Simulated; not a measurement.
ThGe

The calculation's input:

```
crystal:
  lattice:
    - [0.0, 3.006562314, 3.006562314]
    - [3.006562314, 0.0, 3.006562314]
    - [3.006562314, 3.006562314, 0.0]
  atoms:
    - { symbol: Th, position: [0.5, 0.5, 0.5053928339] }
    - { symbol: Ge, position: [0.0, 0.0, -0.0172289793] }
basis:
  ecutwfc: 420
kpoints:
  mp_grid: { grid: [14, 14, 14] }
hamiltonian:
  xc: pbesol
scf:
  occupations: { method: gaussian, width: 0.15 }
output:
  forces: true
  stress: true
  eigenvalues: true
  write_density: true
  write_potential: true
  elf: true
  volumetric_format: npy
```

Launched as:

```sh
dft run input.yaml --threads 2 --pin off --max-ram 5120MiB --backend cpu --events-out ev --progress --plain --runs-dir out
```

Below, planes, directions and counts refer to the conventional cell (a = 4.25 Å, b = 6.01 Å, c = 4.25 Å, α = 90.00°, β = 90.00°, γ = 90.00°).

Space group Imm2; not relaxed (largest force 0.5 eV/Å).

Method: DFT PBEsol, scalar-relativistic, plane waves, PAW.

Question: What can the converged valence pseudo-density and electron localisation function tell about the bonding?

Answer: Th–Ge (3.01 Å): ρ is about 0.27 e/Å³ halfway; the ELF peaks at about 0.55 in the valence shell of Ge, 1.2 Å from its nucleus, and drops to about 0.30 between the two atoms: no localised pair shows between them.

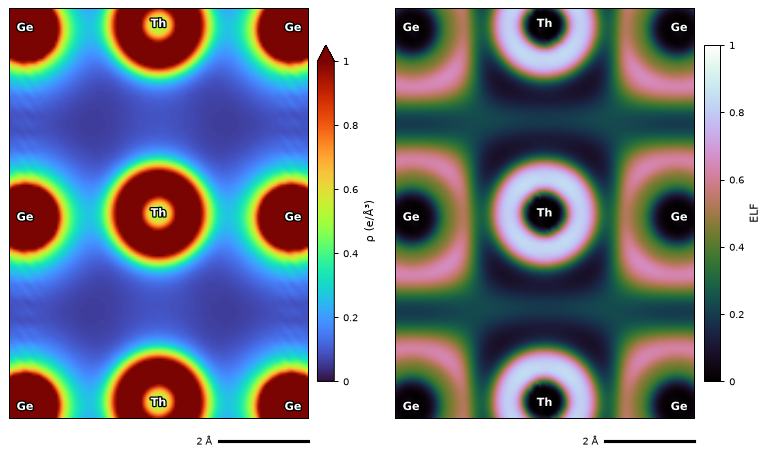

Computed valence pseudo-density and electron localisation function on the (100) plane of the conventional cell, in this order. 

In a PAW calculation such maps are meaningful between the atoms, not at the nuclei.

Timing: a run of the PBEsol single point behind this (2 atoms in its input) took 25 s on 2 threads of Arm Neoverse V1, with a peak memory of 0.68 GiB. The host was shared, so the time is rough. The program was a development build.
